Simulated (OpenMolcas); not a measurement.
# Multiconfigurational calculation, with input and output: Cr⁴⁺

- system: Cr⁴⁺, among 5 point charges of −2.6 e at 1.77 Å, trigonal bipyramid (D3h), axial distortion 1.09, whose field is part of the energies.
- method: state-averaged CASSCF, active space 2 electrons in the shell 3d, basis ANO-RCC-VDZP, DKH2 scalar Hamiltonian, spin-orbit coupling by RASSI with atomic mean-field integrals (OpenMolcas)

Input file:
```
&GATEWAY
Coord
1

Cr 0.0 0.0 0.0
Basis=ANO-RCC-VDZP
Group=NoSym
NoMove
AngMom=0.0 0.0 0.0
AMFI
XField
5 Angstrom 0
1.770000 0.000000 0.000000 -2.600000
-0.885000 1.532865 0.000000 -2.600000
-0.885000 -1.532865 0.000000 -2.600000
0.000000 0.000000 1.929300 -2.600000
0.000000 0.000000 -1.929300 -2.600000
&SEWARD
&RASSCF
FileOrb=start.orb
Symmetry=1
Spin=3
nActEl=2 0 0
Inactive=9
Ras2=5
CIRoot=10 10 1
SDav=10
CIMx=300
Iter=120 100
PrWF=0.3
OrbListing=Nothing
MaxOrb=0
>>> COPY $Project.JobIph JOB001
&RASSCF
FileOrb=start.orb
Symmetry=1
Spin=1
nActEl=2 0 0
Inactive=9
Ras2=5
CIRoot=15 15 1
SDav=15
CIMx=300
Iter=120 100
PrWF=0.3
OrbListing=Nothing
MaxOrb=0
>>> COPY $Project.JobIph JOB002
&RASSI
NrOfJobIphs=2 10 15
1 2 3 4 5 6 7 8 9 10
1 2 3 4 5 6 7 8 9 10 11 12 13 14 15
IphNames
JOB001
JOB002
EJob
SpinOrbit
DIPRint=1.0
SOCoupling=1000.0
Subsets=2
Property=9
'ANGMOM' 1 'ANGMOM' 2 'ANGMOM' 3 'MLTPL  1' 1 'MLTPL  1' 2 'MLTPL  1' 3
'AMFI' 1 'AMFI' 2 'AMFI' 3
SOProperty=3
'ANGMOM' 1 'ANGMOM' 2 'ANGMOM' 3
```

The file start.orb holds starting orbitals from an earlier step. A driver script formed the levels outside the program, from RASSI's spin-orbit matrix and the active-space energies, averaged over the components of each term or state.

Launched with:
```bash
OMP_NUM_THREADS=1 MOLCAS_MEM=1689 MOLCAS_PROJECT=a pymolcas a.inp > a.log  # once for each step of the input, in one work folder
```

Output (extracts):
```
--- SEWARD ---
Basis set label: CR.ANO-RCC...5S4P2D1F.

      Electronic valence basis set:
      ------------------
      Associated Effective Charge  24.000000 au
      Associated Actual Charge     24.000000 au
      Nuclear Model: Point charge

      Shell  nPrim  nBasis  Cartesian Spherical Contaminant
         s      21       5        X
         p      15       4        X
         d      10       2                 X
         f       6       1                 X
                  Relativistic Douglas-Kroll-Hess integrals:
                    - DKH order of Hamiltonian: 2
                    - DKH order of Properties : 0
                  Atomic mean-field integrals
--- RASSCF ---
Wave function specifications:
      -----------------------------

      Number of closed shell electrons          18
      Number of electrons in active shells       2
      Max number of holes in RAS1 space          0
      Max nr of electrons in RAS3 space          0
      Number of inactive orbitals                9
      Number of active orbitals                  5
      Number of secondary orbitals              20
      Spin quantum number                      1.0
      State symmetry                             1
Orbital specifications:
      -----------------------

      Symmetry species                           1
                                                 a
      Frozen orbitals                            0
      Inactive orbitals                          9
      Active orbitals                            5
      RAS1 orbitals                              0
      RAS2 orbitals                              5
      RAS3 orbitals                              0
      Secondary orbitals                        20
      Deleted orbitals                           0
      Number of basis functions                 34
      Number of CSFs                            10
      Number of root(s) required                10
      Iter CI   SX   CI       RASSCF       Energy    max ROT     max BLB   max BLB  Level Ln srch  Step   QN
          iter iter root      energy       change     param      element    value   shift minimum  type update
 Nr of preliminary CI iterations:   1
      Total energies have been shifted. Add                -1000.00 au
        1   1    8    0   -60.57566715    0.00E+00  -3.04E-01*   9  22 1 -5.97E-01*  0.00   0.00    SX    NO
        2   1    9    0   -60.99816967   -4.23E-01* -3.30E-02    8  21 1  1.76E-01*  0.27   0.00    SX    NO
        3   1    8    0   -61.01064690   -1.25E-02* -1.85E-02    9  22 1 -2.03E-02*  0.20   0.00    SX    NO
        4   1    8    0   -61.01141120   -7.64E-04*  8.86E-03    8  21 1  1.07E-02*  0.22   0.00    SX    NO
        5   1    7    0   -61.01149690   -8.57E-05* -2.94E-03    9  22 1 -2.96E-03*  0.21   0.74    QN   YES
        6   1    6    0   -61.01151034   -1.34E-05*  1.40E-04    7  14 1  2.99E-04*  0.22   1.01    QN   YES
        7   1    6    0   -61.01151042   -8.66E-08*  5.70E-05    7  14 1  1.11E-04*  0.22   1.08    QN   YES
        8   1    4    0   -61.01151044   -1.16E-08* -1.75E-05    8  10 1 -9.89E-06   0.22   1.08    QN   YES
        9   1    4    0   -61.01151044   -2.19E-10   7.03E-06    7  20 1 -2.09E-06   0.22   0.84    QN   YES
      Convergence after  9 iterations
       10   1    4    0   -61.01151044   -2.02E-11   7.03E-06    6  16 1 -3.14E-07   0.22   0.84    QN   YES
      Natural orbitals and occupation numbers for root  1
      sym 1:   0.145106   0.854894  -0.000000   0.854894   0.145106
      Natural orbitals and occupation numbers for root  2
      sym 1:   0.500000   0.500000  -0.000000   0.500000   0.500000
      Natural orbitals and occupation numbers for root  3
      sym 1:   0.500000   0.500000  -0.000000   0.500000   0.500000
::    RASSCF root number  1 Total energy:  -1061.05100757
::    RASSCF root number  2 Total energy:  -1061.04522698
::    RASSCF root number  3 Total energy:  -1061.04517477
::    RASSCF root number  4 Total energy:  -1061.03984236
::    RASSCF root number  5 Total energy:  -1061.03984236
::    RASSCF root number  6 Total energy:  -1061.02123309
::    RASSCF root number  7 Total energy:  -1061.02123309
::    RASSCF root number  8 Total energy:  -1060.95376921
::    RASSCF root number  9 Total energy:  -1060.94888746
::    RASSCF root number 10 Total energy:  -1060.94888746
--- RASSCF ---
Wave function specifications:
      -----------------------------

      Number of closed shell electrons          18
      Number of electrons in active shells       2
      Max number of holes in RAS1 space          0
      Max nr of electrons in RAS3 space          0
      Number of inactive orbitals                9
      Number of active orbitals                  5
      Number of secondary orbitals              20
      Spin quantum number                      0.0
      State symmetry                             1
Orbital specifications:
      -----------------------

      Symmetry species                           1
                                                 a
      Frozen orbitals                            0
      Inactive orbitals                          9
      Active orbitals                            5
      RAS1 orbitals                              0
      RAS2 orbitals                              5
      RAS3 orbitals                              0
      Secondary orbitals                        20
      Deleted orbitals                           0
      Number of basis functions                 34
      Number of CSFs                            15
      Number of root(s) required                15
      Iter CI   SX   CI       RASSCF       Energy    max ROT     max BLB   max BLB  Level Ln srch  Step   QN
          iter iter root      energy       change     param      element    value   shift minimum  type update
 Nr of preliminary CI iterations:   1
      Total energies have been shifted. Add                -1000.00 au
        1   1    7    0   -60.92714330    0.00E+00  -1.66E-02   11  24 1 -8.38E-03*  0.21   0.00    SX    NO
        2   1    7    0   -60.92780936   -6.66E-04* -3.73E-03    8  20 1 -8.78E-03*  0.20   0.00    SX    NO
        3   1    7    0   -60.92784807   -3.87E-05*  1.63E-03    8  20 1  1.68E-03*  0.20   0.00    SX    NO
        4   1    6    0   -60.92785190   -3.83E-06* -5.78E-04    7  21 1 -7.19E-04*  0.20   0.00    SX    NO
        5   1    6    0   -60.92785234   -4.33E-07*  1.58E-04    8  20 1  2.20E-04*  0.20   0.75    QN   YES
        6   1    3    0   -60.92785239   -5.79E-08* -2.28E-06    7  10 1  9.64E-06   0.20   1.00    QN   YES
        7   1    3    0   -60.92785239   -9.07E-11  -1.20E-06    7  10 1  3.35E-06   0.20   1.35    QN   YES
      Convergence after  7 iterations
        8   1    3    0   -60.92785239   -9.09E-12  -1.20E-06    6  16 1  2.98E-07   0.20   1.35    QN   YES
      Natural orbitals and occupation numbers for root  1
      sym 1:   0.463101   0.463101   0.536899   0.536899  -0.000000
      Natural orbitals and occupation numbers for root  2
      sym 1:   0.463101   0.536899  -0.000000   0.463101   0.536899
      Natural orbitals and occupation numbers for root  3
      sym 1:   0.204368   0.795634   0.204363   0.795634   0.000000
::    RASSCF root number  1 Total energy:  -1060.97181778
::    RASSCF root number  2 Total energy:  -1060.97181778
::    RASSCF root number  3 Total energy:  -1060.97009353
::    RASSCF root number  4 Total energy:  -1060.97009353
::    RASSCF root number  5 Total energy:  -1060.96382126
::    RASSCF root number  6 Total energy:  -1060.93436056
::    RASSCF root number  7 Total energy:  -1060.93415331
::    RASSCF root number  8 Total energy:  -1060.92510205
::    RASSCF root number  9 Total energy:  -1060.92510205
::    RASSCF root number 10 Total energy:  -1060.92122290
::    RASSCF root number 11 Total energy:  -1060.92122290
::    RASSCF root number 12 Total energy:  -1060.91896872
::    RASSCF root number 13 Total energy:  -1060.91896872
::    RASSCF root number 14 Total energy:  -1060.91186954
::    RASSCF root number 15 Total energy:  -1060.75917128
--- RASSI ---
SPIN-FREE ENERGIES:
  (Shifted by EMIN (a.u.) =      -1061.0510075711)

 SF State       Relative EMIN(au)   Rel lowest level(eV)    D:o, cm**(-1)      L_eff

     1             0.0000000000        0.0000000000              0.0000         3.0
     2             0.0057805870        0.1572977867           1268.6922         3.0
     3             0.0058328009        0.1587185992           1280.1518         3.0
     4             0.0111652111        0.3038208728           2450.4806         3.0
     5             0.0111652111        0.3038208728           2450.4806         3.0
     6             0.0297744791        0.8102048500           6534.7428         3.0
     7             0.0297744799        0.8102048728           6534.7430         3.0
    11             0.0791897917        2.1548640073          17380.1503         2.0
    12             0.0791897917        2.1548640073          17380.1503         2.0
    13             0.0809140386        2.2017831564          17758.5788         2.4
    14             0.0809140386        2.2017831564          17758.5788         2.4
    15             0.0871863077        2.3724602950          19135.1827         2.3
     8             0.0972383632        2.6459906585          21341.3539         1.0
     9             0.1021201123        2.7788298182          22412.7740         1.0
    10             0.1021201127        2.7788298315          22412.7741         1.0
    16             0.1166470151        3.1741269811          25601.0606         4.0
    17             0.1168542591        3.1797663778          25646.5454         4.0
    18             0.1259055233        3.4260638257          27633.0683         4.0
    19             0.1259055233        3.4260638257          27633.0683         4.0
    20             0.1297846719        3.5316208351          28484.4430         3.8
    21             0.1297846725        3.5316208532          28484.4432         3.8
    22             0.1320388478        3.5929600869          28979.1774         4.0
    23             0.1320388478        3.5929600869          28979.1774         4.0
    24             0.1391380286        3.7861386387          30537.2675         3.8
    25             0.2918362869        7.9412699237          64050.6615         0.3
     Dipole printing threshold changed to   1.00000000E+00

++ Dipole transition strengths (spin-free states):
   -----------------------------------------------
     for osc. strength at least  1.00000000E+00

  ( Max oscillator strength is only    2.5942513409468588E-005 )
--
Eigenvalues of complex Hamiltonian:
   -----------------------------------
  (Shifted by EMIN (a.u.) =      -1061.0510075711)

 SO State       Relative EMIN(au)   Rel lowest level(eV)    D:o, cm**(-1)     J-value

     1            -0.0006699350        0.0000000000              0.0000         2.8
     2            -0.0003271085        0.0093287856             75.2417         2.9
     3            -0.0003271085        0.0093287856             75.2417         2.9
     4             0.0034152482        0.1111634975            896.5941         1.5
     5             0.0034152482        0.1111634970            896.5941         1.5
     6             0.0057060038        0.1734981323           1399.3568         1.7
     7             0.0057580815        0.1749152403           1410.7866         1.7
     8             0.0080562281        0.2374509938           1915.1714         1.6
     9             0.0080562281        0.2374509938           1915.1714         1.6
    10             0.0104084581        0.3014584340           2431.4262         3.0
    11             0.0110045169        0.3176780210           2562.2460         3.4
    12             0.0112490620        0.3243324300           2615.9175         3.2
    13             0.0112490620        0.3243324301           2615.9175         3.2
    14             0.0117472206        0.3378880167           2725.2506         2.9
    15             0.0117472206        0.3378880172           2725.2506         2.9
    16             0.0283889403        0.7907322786           6377.6859         2.7
    17             0.0283889403        0.7907322786           6377.6859         2.7
    18             0.0299804158        0.8340385332           6726.9744         2.9
    19             0.0299804166        0.8340385560           6726.9746         2.9
    20             0.0313359927        0.8709256617           7024.4892         2.6
    21             0.0313361870        0.8709309478           7024.5318         2.6
    22             0.0790884281        2.1703356237          17504.9373         1.8
    23             0.0790884281        2.1703356237          17504.9373         1.8
    24             0.0807750171        2.2162300481          17875.1008         1.6
    25             0.0807750171        2.2162300482          17875.1008         1.6
    26             0.0868458424        2.3814256206          19207.4930         2.3
    27             0.0971075295        2.6606603536          21459.6730         1.1
    28             0.0972107639        2.6634695052          21482.3303         1.1
    29             0.0972107640        2.6634695056          21482.3303         1.1
    30             0.1013639550        2.7764835908          22393.8504         1.0
    31             0.1017990319        2.7883226374          22489.3387         1.5
    32             0.1023429686        2.8031239071          22608.7190         1.5
    33             0.1023429690        2.8031239200          22608.7191         1.5
    34             0.1030585961        2.8225971247          22765.7811         1.0
    35             0.1030585961        2.8225971247          22765.7811         1.0
    36             0.1166729956        3.1930638088          25753.7964         2.8
    37             0.1168801815        3.1987016240          25799.2685         2.8
    38             0.1259246991        3.4448154844          27784.3106         1.6
    39             0.1259246991        3.4448154844          27784.3106         1.6
    40             0.1298329102        3.5511633269          28642.0638         3.3
    41             0.1298329109        3.5511633450          28642.0640         3.3
Weights of the five most important spin-orbit-free states for each spin-orbit state.

 SO State  Total energy (au)           Spin-free states, spin, and weights
 -------------------------------------------------------------------------------------------------------
    1        -0.000670       1 1.0  0.9453    4 1.0  0.0271    5 1.0  0.0271   15 0.0  0.0005   10 1.0  0.0000
    2        -0.000327       1 1.0  0.9731    4 1.0  0.0262    5 1.0  0.0003   12 0.0  0.0002    6 1.0  0.0001
    3        -0.000327       1 1.0  0.9731    5 1.0  0.0262    4 1.0  0.0003   11 0.0  0.0002    6 1.0  0.0001
    4         0.003415       2 1.0  0.5038    3 1.0  0.4926    7 1.0  0.0028   13 0.0  0.0007    5 1.0  0.0001
    5         0.003415       2 1.0  0.5038    3 1.0  0.4926    6 1.0  0.0028   14 0.0  0.0007    5 1.0  0.0001
    6         0.005706       2 1.0  0.9973    6 1.0  0.0014    7 1.0  0.0014   16 0.0  0.0000    1 1.0  0.0000
    7         0.005758       3 1.0  0.9972    6 1.0  0.0014    7 1.0  0.0014   17 0.0  0.0000    1 1.0  0.0000
    8         0.008056       3 1.0  0.5055    2 1.0  0.4943   19 0.0  0.0002    7 1.0  0.0000   20 0.0  0.0000
    9         0.008056       3 1.0  0.5055    2 1.0  0.4943   18 0.0  0.0002    6 1.0  0.0000   21 0.0  0.0000
   10         0.010408       5 1.0  0.5000    4 1.0  0.5000    9 1.0  0.0000   10 1.0  0.0000    3 1.0  0.0000
   11         0.011005       5 1.0  0.4727    4 1.0  0.4727    1 1.0  0.0543   24 0.0  0.0002   15 0.0  0.0001
   12         0.011249       5 1.0  0.9625    1 1.0  0.0266    7 1.0  0.0051    6 1.0  0.0051   11 0.0  0.0006
```

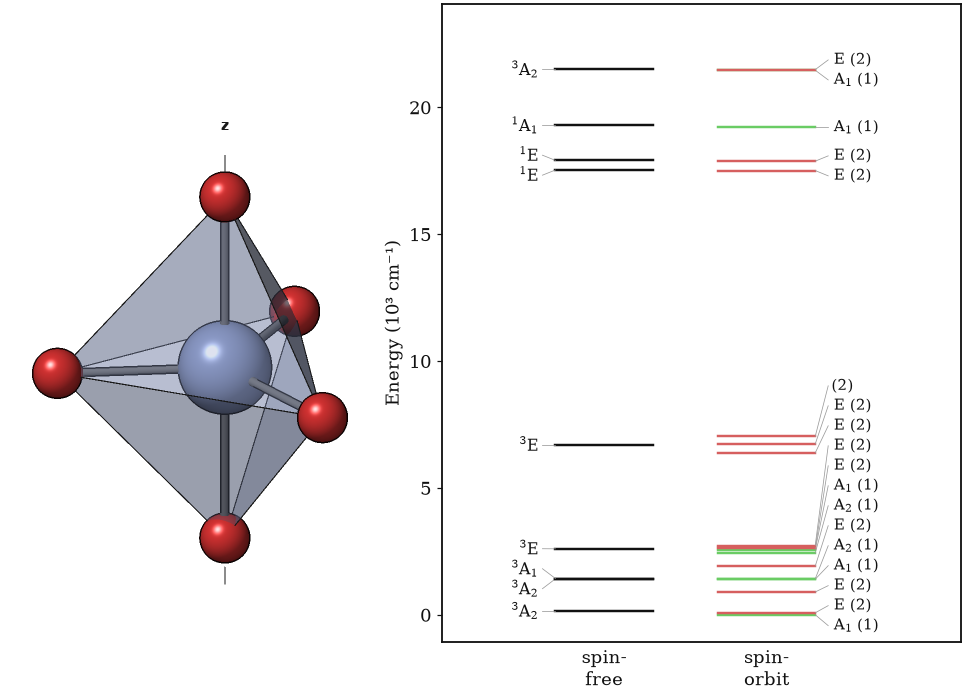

Cr⁴⁺ (3d²) among 5 point charges of −2.6 e at 1.77 Å, arranged as: trigonal bipyramid (D3h), axial distortion 1.09, with its levels. Labels give the representation in O, Td, D4 or D3 as the site allows (double group for half-integer spin) where it could be assigned and, in brackets, the degeneracy; spin-free states, where drawn, share the zero of the spin-orbit levels. The ground level is A₁, non-degenerate, 100 % from states of spin multiplicity 3. The next level lies at 75 cm⁻¹ (E). The lowest spin-free state is ³A₂, from the free-ion F term; of the same spin there follow at 1,270 cm⁻¹ (³A₂), 1,280 cm⁻¹ (³A₁) and 2,450 cm⁻¹ (³E) above it.

Key numbers:

```tsv
quantity	value
outcome	converged
energy of the lowest spin-free term	−1061.05101 hartree
energy of the lowest spin-orbit level	−1061.05168 hartree
largest spread among components of a term	0.0 cm⁻¹
hardware	1 thread of Arm Neoverse V1, 24 GiB of memory available, shared host
wall time	5.3 s
```

Remarks:

Without dynamic correlation the splittings between terms come out too large, often by 20 to 50 %. Caveats: point charges lack covalency, field too small at true ligand charges.
